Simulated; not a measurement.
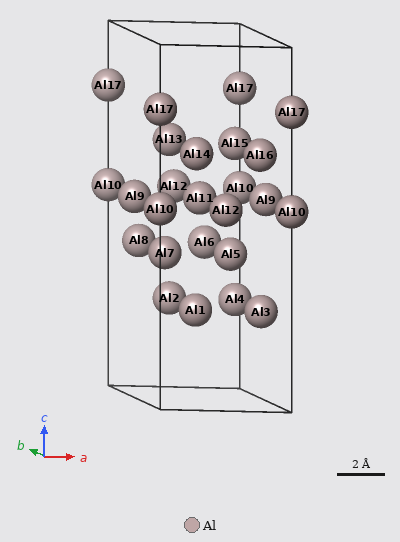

The input geometry (spheres-only view of the cell of the calculation, with the vacuum cut short, seen slightly off an axis; atoms are numbered from 1 in the order of the input). An atom can appear more than once, as a periodic image.

**Nudged elastic band of Al (part 1 of 3)**

Al (slab, 17 atoms in the cell), computed with DFT PBE+D3(BJ), scalar-relativistic, plane waves, PAW, no spin polarisation.

The structure derives from an entry of the Crystallography Open Database. The input holds or restrains some coordinates. It belongs to a series of runs on one base structure; here: climbing-image band for a hop of Al. Figures and captions count atoms from 1; the log counts them from 0 in places.

Log
```
Warning: neb: disabling space-group detection — the band's intermediate images generally break the endpoint symmetry, so no spatial operation reduces the k-mesh or symmetrises the density, except that a semilocal band can use its path's symmetry ahead of convergence; time reversal is kept, so that k and −k are solved as one point where they differ and the mesh holds both, and exact exchange and, on two spinor components, a DFT+U term hold to it where the run has them: on two components no moment then forms, and a state that bears one, which a typed moment (crystal.atoms[].spin; refused beside efield: under a hybrid functional) reaches, can lie lower, under hf by electronvolts; crystal.symmetry.detect: false (a key that needs symmetry detection or time reversal refuses this as the deck is read) with time_reversal: false beside it drops time reversal too
Engine: dft, x86_64-unknown-linux-gnu
Pseudopotentials: kind: paw
Pseudopotential: Al, paw, valence charge 3, recommended cutoff 420 eV (normal), Al.paw
Functional definition: PBE
  parameter kappa = 0.804
  parameter beta = 0.06672455060314922
  exchange = pbe_x(kappa = kappa, mu = beta*pi^2/3)
  correlation = pbe_c(beta = beta)
parallel-image band execution: 4 concurrent image workers
NEB image 0
Crystal: 17 atoms, lattice volume = 711.529 Å³
Basis set: ecut = 420 eV, 13899 PW (Γ), exchange–correlation on 80×80×360 points (8 copies of the dense FFT grid, shifted against one another)
Bands: 43, of which v1, the nominal top of the filled ones, is band 26 counted from 1 (25 counted from 0)
Symmetry: 1 space group operations
k-points: 20 of 36 (time reversal used)
Non-local potential: Al, projectors of the file, l = 0: 2, l = 1: 2, l = 2: 1
PAW form: soft (Blöchl's): semilocal exchange-correlation on the pseudo side does not see the compensation charge
PAW one-centre angular grid: Al, 110 points (default); XC on 64 Gauss nodes
Initial density: superposition of atomic densities (neutral atoms: chi_scale 0, normalization atom), corrected by the library's trained network
Initial wavefunctions: pseudopotential atomic-orbital guess
Functional: x = pbe(κ = 0.804, μ = 0.2195149727645171), c = pbe(β = 0.06672455060314922)
SCF iter   1: F=—  HF=-9138.232392 eV  |F-HF|=—  |Δ(HF+E_count)|=         —  Δρ=2.39e-3  dr2=6.63e-1  ethr=1.77e-3  p=-0.055 e·Å  D=-1.39e-2 V/Å  ΔV_dip=0.36 eV  dr2_dipole=7.16e-2  V_vac-E_F(+/−)=4.32/3.96 eV  ⟨swp⟩=12.7  Hψ=5742  notcnv=0  defer=7
efield: sawtooth ramp at fractional position 0.9792 (set: `efield.ramp_position`, or a place that a band, a saddle search or an elastic batch's reference lends), width 0.0400; the density the first Hamiltonian is built on has a dipole p = -0.055 e·Å; the dipole correction subtracts the counter field D = -1.39e-2 V/Å, which shifts the + side's vacuum level by +0.36 eV against the − side's; the planar-averaged density in the ramp window peaks in size at 1.1e-5 e/Å³
preconditioner: auto → LDOS  [metal: Δε(μ)=0.039 eV  Ē_g=6.451 eV  σ=0.100 eV  W_gap=0.22  n_scr=68 (ndim 8)  ℏωp=9.9 eV  f_vac=0.499  D(μ)=8.67/eV (n_scr^D=54)  β→1.0]
SCF iter   2: F=—  HF=-9138.186012 eV  |F-HF|=—  |Δ(HF+E_count)|=   4.64e-2  Δρ=9.04e-4  dr2=1.52e-2  ethr=1.30e-3  p=-0.017 e·Å  D=-4.38e-3 V/Å  ΔV_dip=0.11 eV  dr2_dipole=1.99e-3  V_vac-E_F(+/−)=4.02/3.91 eV  ⟨swp⟩=1.2  Hψ=1025  notcnv=0  defer=95
SCF iter   3: F=—  HF=-9138.186583 eV  |F-HF|=—  |Δ(HF+E_count)|=   5.71e-4  Δρ=2.94e-4  dr2=3.18e-3  ethr=2.98e-5  p=-0.023 e·Å  D=-5.88e-3 V/Å  ΔV_dip=0.15 eV  dr2_dipole=2.44e-6  V_vac-E_F(+/−)=4.05/3.89 eV  ⟨swp⟩=2.5  Hψ=1304  notcnv=0  defer=106
SCF iter   4: F=—  HF=-9138.186254 eV  |F-HF|=—  |Δ(HF+E_count)|=   3.29e-4  Δρ=8.64e-5  dr2=5.72e-4  ethr=6.24e-6  p=-0.024 e·Å  D=-6.09e-3 V/Å  ΔV_dip=0.16 eV  dr2_dipole=1.84e-5  V_vac-E_F(+/−)=4.04/3.88 eV  ⟨swp⟩=2.6  Hψ=1196  notcnv=0  defer=106
SCF iter   5: F=—  HF=-9138.186236 eV  |F-HF|=—  |Δ(HF+E_count)|=   1.85e-5  Δρ=2.53e-5  dr2=4.89e-5  ethr=1.12e-6  p=-0.024 e·Å  D=-6.22e-3 V/Å  ΔV_dip=0.16 eV  dr2_dipole=4.07e-6  V_vac-E_F(+/−)=4.03/3.87 eV  ⟨swp⟩=1.4  Hψ=797  notcnv=0  defer=106
SCF iter   6: F=—  HF=-9138.186371 eV  |F-HF|=—  |Δ(HF+E_count)|=   1.35e-4  Δρ=8.24e-6  dr2=3.26e-6  ethr=9.58e-8  p=-0.025 e·Å  D=-6.37e-3 V/Å  ΔV_dip=0.17 eV  dr2_dipole=8.27e-7  V_vac-E_F(+/−)=4.03/3.87 eV  ⟨swp⟩=2.3  Hψ=1172  notcnv=0  defer=103
SCF iter   7: F=—  HF=-9138.186371 eV  |F-HF|=—  |Δ(HF+E_count)|=   3.30e-7  Δρ=2.52e-6  dr2=2.73e-7  ethr=6.40e-9  p=-0.025 e·Å  D=-6.44e-3 V/Å  ΔV_dip=0.17 eV  dr2_dipole=1.66e-9  V_vac-E_F(+/−)=4.03/3.86 eV  ⟨swp⟩=2.6  Hψ=1253  notcnv=0  defer=103
SCF iter   8: F=-9138.186371 eV  HF=-9138.186371 eV  |F-HF|=7.24e-10  |Δ(HF+E_count)|=   5.92e-8  Δρ=7.80e-7  dr2=2.46e-8  ethr=1.96e-10  p=-0.025 e·Å  D=-6.46e-3 V/Å  ΔV_dip=0.17 eV  dr2_dipole=6.13e-10  V_vac-E_F(+/−)=4.03/3.86 eV  ⟨swp⟩=5.0  Hψ=2930  notcnv=0
SCF 1 converged in 8 iterations: F = -9138.186371 eV  dr2 = 2.46e-8
  greatest PAW one-centre occupation: 0.546 electrons in one spin orbital (limit 2), on the Al atom at site 16 (counted from 0), in its partial waves of l = 0
NSCF: frozen V_eff on 20 k-points
NEB image 6
SCF iter   1: F=—  HF=-9138.231844 eV  |F-HF|=—  |Δ(HF+E_count)|=         —  Δρ=2.39e-3  dr2=6.64e-1  ethr=1.77e-3  p=-0.054 e·Å  D=-1.38e-2 V/Å  ΔV_dip=0.36 eV  dr2_dipole=7.05e-2  V_vac-E_F(+/−)=4.31/3.96 eV  ⟨swp⟩=12.6  Hψ=5721  notcnv=0  defer=7
efield: sawtooth ramp at fractional position 0.9792 (set: `efield.ramp_position`, or a place that a band, a saddle search or an elastic batch's reference lends), width 0.0400; the density the first Hamiltonian is built on has a dipole p = -0.054 e·Å; the dipole correction subtracts the counter field D = -1.38e-2 V/Å, which shifts the + side's vacuum level by +0.36 eV against the − side's; the planar-averaged density in the ramp window peaks in size at 1.1e-5 e/Å³
preconditioner: auto → LDOS  [metal: Δε(μ)=0.035 eV  Ē_g=6.452 eV  σ=0.100 eV  W_gap=0.19  n_scr=68 (ndim 8)  ℏωp=9.9 eV  f_vac=0.499  D(μ)=8.67/eV (n_scr^D=54)  β→1.0]
SCF iter   2: F=—  HF=-9138.185729 eV  |F-HF|=—  |Δ(HF+E_count)|=   4.61e-2  Δρ=9.09e-4  dr2=1.50e-2  ethr=1.30e-3  p=-0.017 e·Å  D=-4.28e-3 V/Å  ΔV_dip=0.11 eV  dr2_dipole=2.38e-3  V_vac-E_F(+/−)=4.02/3.91 eV  ⟨swp⟩=1.2  Hψ=1025  notcnv=0  defer=96
SCF iter   3: F=—  HF=-9138.186318 eV  |F-HF|=—  |Δ(HF+E_count)|=   5.89e-4  Δρ=2.82e-4  dr2=3.18e-3  ethr=2.95e-5  p=-0.023 e·Å  D=-5.97e-3 V/Å  ΔV_dip=0.15 eV  dr2_dipole=3.75e-6  V_vac-E_F(+/−)=4.05/3.89 eV  ⟨swp⟩=2.4  Hψ=1257  notcnv=0  defer=106
SCF iter   4: F=—  HF=-9138.186022 eV  |F-HF|=—  |Δ(HF+E_count)|=   2.96e-4  Δρ=8.29e-5  dr2=5.54e-4  ethr=6.24e-6  p=-0.024 e·Å  D=-6.17e-3 V/Å  ΔV_dip=0.16 eV  dr2_dipole=2.54e-5  V_vac-E_F(+/−)=4.04/3.88 eV  ⟨swp⟩=2.4  Hψ=1150  notcnv=0  defer=106
SCF iter   5: F=—  HF=-9138.185999 eV  |F-HF|=—  |Δ(HF+E_count)|=   2.25e-5  Δρ=2.54e-5  dr2=4.17e-5  ethr=1.09e-6  p=-0.025 e·Å  D=-6.32e-3 V/Å  ΔV_dip=0.16 eV  dr2_dipole=5.00e-6  V_vac-E_F(+/−)=4.03/3.87 eV  ⟨swp⟩=2.1  Hψ=949  notcnv=0  defer=106
SCF iter   6: F=—  HF=-9138.186133 eV  |F-HF|=—  |Δ(HF+E_count)|=   1.34e-4  Δρ=8.09e-6  dr2=3.36e-6  ethr=8.17e-8  p=-0.025 e·Å  D=-6.48e-3 V/Å  ΔV_dip=0.17 eV  dr2_dipole=9.41e-7  V_vac-E_F(+/−)=4.03/3.86 eV  ⟨swp⟩=2.4  Hψ=1257  notcnv=0  defer=104
SCF iter   7: F=—  HF=-9138.186134 eV  |F-HF|=—  |Δ(HF+E_count)|=   2.77e-7  Δρ=2.54e-6  dr2=2.60e-7  ethr=6.59e-9  p=-0.026 e·Å  D=-6.54e-3 V/Å  ΔV_dip=0.17 eV  dr2_dipole=4.99e-9  V_vac-E_F(+/−)=4.03/3.86 eV  ⟨swp⟩=2.8  Hψ=1250  notcnv=0  defer=104
SCF iter   8: F=-9138.186134 eV  HF=-9138.186134 eV  |F-HF|=7.51e-9  |Δ(HF+E_count)|=   7.27e-8  Δρ=8.42e-7  dr2=1.99e-8  ethr=1.96e-10  p=-0.026 e·Å  D=-6.57e-3 V/Å  ΔV_dip=0.17 eV  dr2_dipole=8.65e-10  V_vac-E_F(+/−)=4.03/3.86 eV  ⟨swp⟩=5.0  Hψ=2893  notcnv=0
SCF 2 converged in 8 iterations: F = -9138.186134 eV  dr2 = 1.99e-8
[... from here on the iterations of each SCF are left out, up to the last one ...]
NSCF: frozen V_eff on 20 k-points
NEB end point (image 0): max|allowed force component| = 5.616e-3 eV/Å (the criterion of neb.relax_end_points is 1.000e-2)
NEB end point (image 6): max|allowed force component| = 1.795e-2 eV/Å (the criterion of neb.relax_end_points is 1.000e-2)
NEB image 1
efield: sawtooth ramp at fractional position 0.9792 (set: `efield.ramp_position`, or a place that a band, a saddle search or an elastic batch's reference lends), width 0.0400; the density the first Hamiltonian is built on has a dipole p = -0.053 e·Å; the dipole correction subtracts the counter field D = -1.34e-2 V/Å, which shifts the + side's vacuum level by +0.35 eV against the − side's; the planar-averaged density in the ramp window peaks in size at 1.2e-5 e/Å³
preconditioner: auto → LDOS  [metal: Δε(μ)=0.015 eV  Ē_g=6.443 eV  σ=0.100 eV  W_gap=0.09  n_scr=68 (ndim 8)  ℏωp=9.9 eV  f_vac=0.500  D(μ)=8.13/eV (n_scr^D=40)  β→1.0]
SCF 3 converged in 8 iterations: F = -9138.040575 eV  dr2 = 1.61e-8
NEB image 2
efield: sawtooth ramp at fractional position 0.9792 (set: `efield.ramp_position`, or a place that a band, a saddle search or an elastic batch's reference lends), width 0.0400; the density the first Hamiltonian is built on has a dipole p = -0.048 e·Å; the dipole correction subtracts the counter field D = -1.23e-2 V/Å, which shifts the + side's vacuum level by +0.32 eV against the − side's; the planar-averaged density in the ramp window peaks in size at 1.4e-5 e/Å³
preconditioner: auto → LDOS  [metal: Δε(μ)=0.031 eV  Ē_g=6.439 eV  σ=0.100 eV  W_gap=0.17  n_scr=68 (ndim 8)  ℏωp=9.9 eV  f_vac=0.500  D(μ)=7.77/eV (n_scr^D=40)  β→1.0]
WARN: dispersion: an atom stands within reach of a switch of its C6 between two reference coordination numbers of its element: through that C6 alone, e_disp changes by 0.025 eV or more while the distances to its neighbours run over a stretch of 0.05 Å that contains this geometry (sites counted from 0 in the run's list of atoms or, in a supercell that it derives, in that cell's: here a list of 17) — site 16 (Al): coordination number 2.398 (about 2.24 to 2.55 with every neighbour 0.05 Å farther or nearer), switch near 2.423 between the references 1.931 (weight 0.55) and 2.915 (weight 0.45), e_disp changing by some 0.03 eV. This is how the published method behaves, and the energy and the forces stay consistent. Where you compare this geometry's total energy with another's, compare their components.e_disp too, and, where the geometries are yours to choose, keep both on one side of the switch, which a site's coordination number tells: a relaxation that ends in reach of it can search the other side under relax.adjacent_minimum: search, except where no move that the cell, the constraints and the symmetry allow carries the atom there
SCF 4 converged in 8 iterations: F = -9137.733723 eV  dr2 = 9.63e-9
NEB image 3
efield: sawtooth ramp at fractional position 0.9792 (set: `efield.ramp_position`, or a place that a band, a saddle search or an elastic batch's reference lends), width 0.0400; the density the first Hamiltonian is built on has a dipole p = -0.047 e·Å; the dipole correction subtracts the counter field D = -1.19e-2 V/Å, which shifts the + side's vacuum level by +0.31 eV against the − side's; the planar-averaged density in the ramp window peaks in size at 1.4e-5 e/Å³
preconditioner: auto → LDOS  [metal: Δε(μ)=0.025 eV  Ē_g=6.441 eV  σ=0.100 eV  W_gap=0.14  n_scr=68 (ndim 8)  ℏωp=9.9 eV  f_vac=0.500  D(μ)=7.98/eV (n_scr^D=40)  β→1.0]
WARN: dispersion: an atom stands within reach of a switch of its C6 between two reference coordination numbers of its element: through that C6 alone, e_disp changes by 0.025 eV or more while the distances to its neighbours run over a stretch of 0.05 Å that contains this geometry (sites counted from 0 in the run's list of atoms or, in a supercell that it derives, in that cell's: here a list of 17) — site 16 (Al): coordination number 2.348 (about 2.18 to 2.52 with every neighbour 0.05 Å farther or nearer), switch near 2.423 between the references 1.931 (weight 0.64) and 2.915 (weight 0.36), e_disp changing by some 0.03 eV. This is how the published method behaves, and the energy and the forces stay consistent. Where you compare this geometry's total energy with another's, compare their components.e_disp too, and, where the geometries are yours to choose, keep both on one side of the switch, which a site's coordination number tells: a relaxation that ends in reach of it can search the other side under relax.adjacent_minimum: search, except where no move that the cell, the constraints and the symmetry allow carries the atom there
SCF 5 converged in 8 iterations: F = -9137.551787 eV  dr2 = 1.11e-8
NEB image 4
efield: sawtooth ramp at fractional position 0.9792 (set: `efield.ramp_position`, or a place that a band, a saddle search or an elastic batch's reference lends), width 0.0400; the density the first Hamiltonian is built on has a dipole p = -0.048 e·Å; the dipole correction subtracts the counter field D = -1.22e-2 V/Å, which shifts the + side's vacuum level by +0.32 eV against the − side's; the planar-averaged density in the ramp window peaks in size at 1.3e-5 e/Å³
preconditioner: auto → LDOS  [metal: Δε(μ)=0.031 eV  Ē_g=6.440 eV  σ=0.100 eV  W_gap=0.17  n_scr=68 (ndim 8)  ℏωp=9.9 eV  f_vac=0.500  D(μ)=7.79/eV (n_scr^D=40)  β→1.0]
WARN: dispersion: an atom stands within reach of a switch of its C6 between two reference coordination numbers of its element: through that C6 alone, e_disp changes by 0.025 eV or more while the distances to its neighbours run over a stretch of 0.05 Å that contains this geometry (sites counted from 0 in the run's list of atoms or, in a supercell that it derives, in that cell's: here a list of 17) — site 16 (Al): coordination number 2.404 (about 2.25 to 2.56 with every neighbour 0.05 Å farther or nearer), switch near 2.423 between the references 1.931 (weight 0.54) and 2.915 (weight 0.46), e_disp changing by some 0.03 eV. This is how the published method behaves, and the energy and the forces stay consistent. Where you compare this geometry's total energy with another's, compare their components.e_disp too, and, where the geometries are yours to choose, keep both on one side of the switch, which a site's coordination number tells: a relaxation that ends in reach of it can search the other side under relax.adjacent_minimum: search, except where no move that the cell, the constraints and the symmetry allow carries the atom there
SCF 6 converged in 8 iterations: F = -9137.732380 eV  dr2 = 9.32e-9
NEB image 5
efield: sawtooth ramp at fractional position 0.9792 (set: `efield.ramp_position`, or a place that a band, a saddle search or an elastic batch's reference lends), width 0.0400; the density the first Hamiltonian is built on has a dipole p = -0.053 e·Å; the dipole correction subtracts the counter field D = -1.34e-2 V/Å, which shifts the + side's vacuum level by +0.35 eV against the − side's; the planar-averaged density in the ramp window peaks in size at 1.2e-5 e/Å³
preconditioner: auto → LDOS  [metal: Δε(μ)=0.017 eV  Ē_g=6.443 eV  σ=0.100 eV  W_gap=0.09  n_scr=68 (ndim 8)  ℏωp=9.9 eV  f_vac=0.500  D(μ)=8.14/eV (n_scr^D=40)  β→1.0]
SCF 7 converged in 8 iterations: F = -9138.039976 eV  dr2 = 1.37e-8
NEB iter   1: max|band force component| = 2.981e0 eV/Å  barrier→ = 0.6346 eV  barrier← = 0.6343 eV  Δτ_max = 0.2000 Å  (56 SCF iters)
NEB image 1
Initial density: handed on by an earlier stage of this run
Initial wavefunctions: those handed on with the density
efield: sawtooth ramp at fractional position 0.9792 (set: `efield.ramp_position`, or a place that a band, a saddle search or an elastic batch's reference lends), width 0.0400; the density the first Hamiltonian is built on has a dipole p = -0.030 e·Å; the dipole correction subtracts the counter field D = -7.58e-3 V/Å, which shifts the + side's vacuum level by +0.20 eV against the − side's; the planar-averaged density in the ramp window peaks in size at 1.6e-7 e/Å³
preconditioner: auto → LDOS  [metal: Δε(μ)=0.003 eV  Ē_g=6.406 eV  σ=0.100 eV  W_gap=0.02  n_scr=68 (ndim 8)  ℏωp=9.9 eV  f_vac=0.499  D(μ)=9.44/eV (n_scr^D=54)  β→1.0]
SCF 8 converged in 7 iterations: F = -9138.142513 eV  dr2 = 1.05e-8
```

Cost: the PBE+D3(BJ) path search behind this (17 atoms in its input) took 7.6 min (wall time) on 4 threads of AMD EPYC 7R43 (Zen 3), with a peak memory of 3.5 GiB. Launch command: `dft run input.yaml --threads 4 --pin off --max-ram 10240MiB --backend cpu --events-out ev --progress --plain --runs-dir out`. The host was shared with other jobs. The program was a development build.
